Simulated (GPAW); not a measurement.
System: BiOBr, space group P4/nmm (No. 129), 6 atoms in the cell.

```cif
data_structure
_symmetry_space_group_name_H-M 'P4/nmm:1'
_symmetry_Int_Tables_number 129
_cell_length_a 3.9160
_cell_length_b 3.9160
_cell_length_c 8.0770
_cell_angle_alpha 90.000
_cell_angle_beta 90.000
_cell_angle_gamma 90.000
_cell_volume 123.86
loop_
_atom_site_label
_atom_site_type_symbol
_atom_site_symmetry_multiplicity
_atom_site_Wyckoff_symbol
_atom_site_fract_x
_atom_site_fract_y
_atom_site_fract_z
_atom_site_occupancy
Bi1 Bi 2 c 0.50000 0.00000 0.84600 1
Br1 Br 2 c 0.50000 0.00000 0.34700 1
O1 O 2 a 0.50000 0.50000 0.00000 1
```

GPAW 26.7.0; vdW-DF2, GPAW PAW data sets (gpaw-data 1.2.1), spin-orbit coupling, no magnetisation, 4×4×2 k mesh, 800 eV cutoff.

Predict the main features of the band structure. The path is Γ–X–M–Γ–Z–R–A–Z|X–R|M–A.

A semiconductor. The gap along this path is 1.71 eV and indirect, from the valence-band top between Z and R to the conduction-band bottom at Z; the smallest direct gap is 1.81 eV, at Z. At Z the top valence band lies only 0.10 eV lower. The top valence band spans 1.1 eV and the lowest conduction band 1.6 eV. The direct gaps are 2.47 eV at Γ, 3.15 eV at R and 3.25 eV at X.

The k mesh is coarse. Spin-orbit coupling was added after a scalar SCF, so levels and gaps hold it while energy, forces, pressure and moments don't. This program's spin-orbit splittings come out too wide for heavy elements. The PAW data sets were made with another functional. LDA, GGA and most meta-GGA functionals understate gaps.

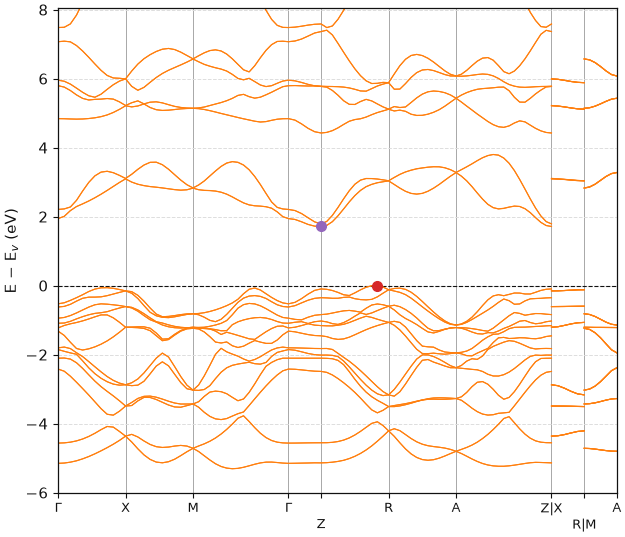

Band structure. Energies are counted from the top of the valence band.

The vdW-DF2 band structure behind this (6 atoms in its input) took 14 min on one thread of Arm Neoverse N1. The host was shared with other jobs, which can slow a run.
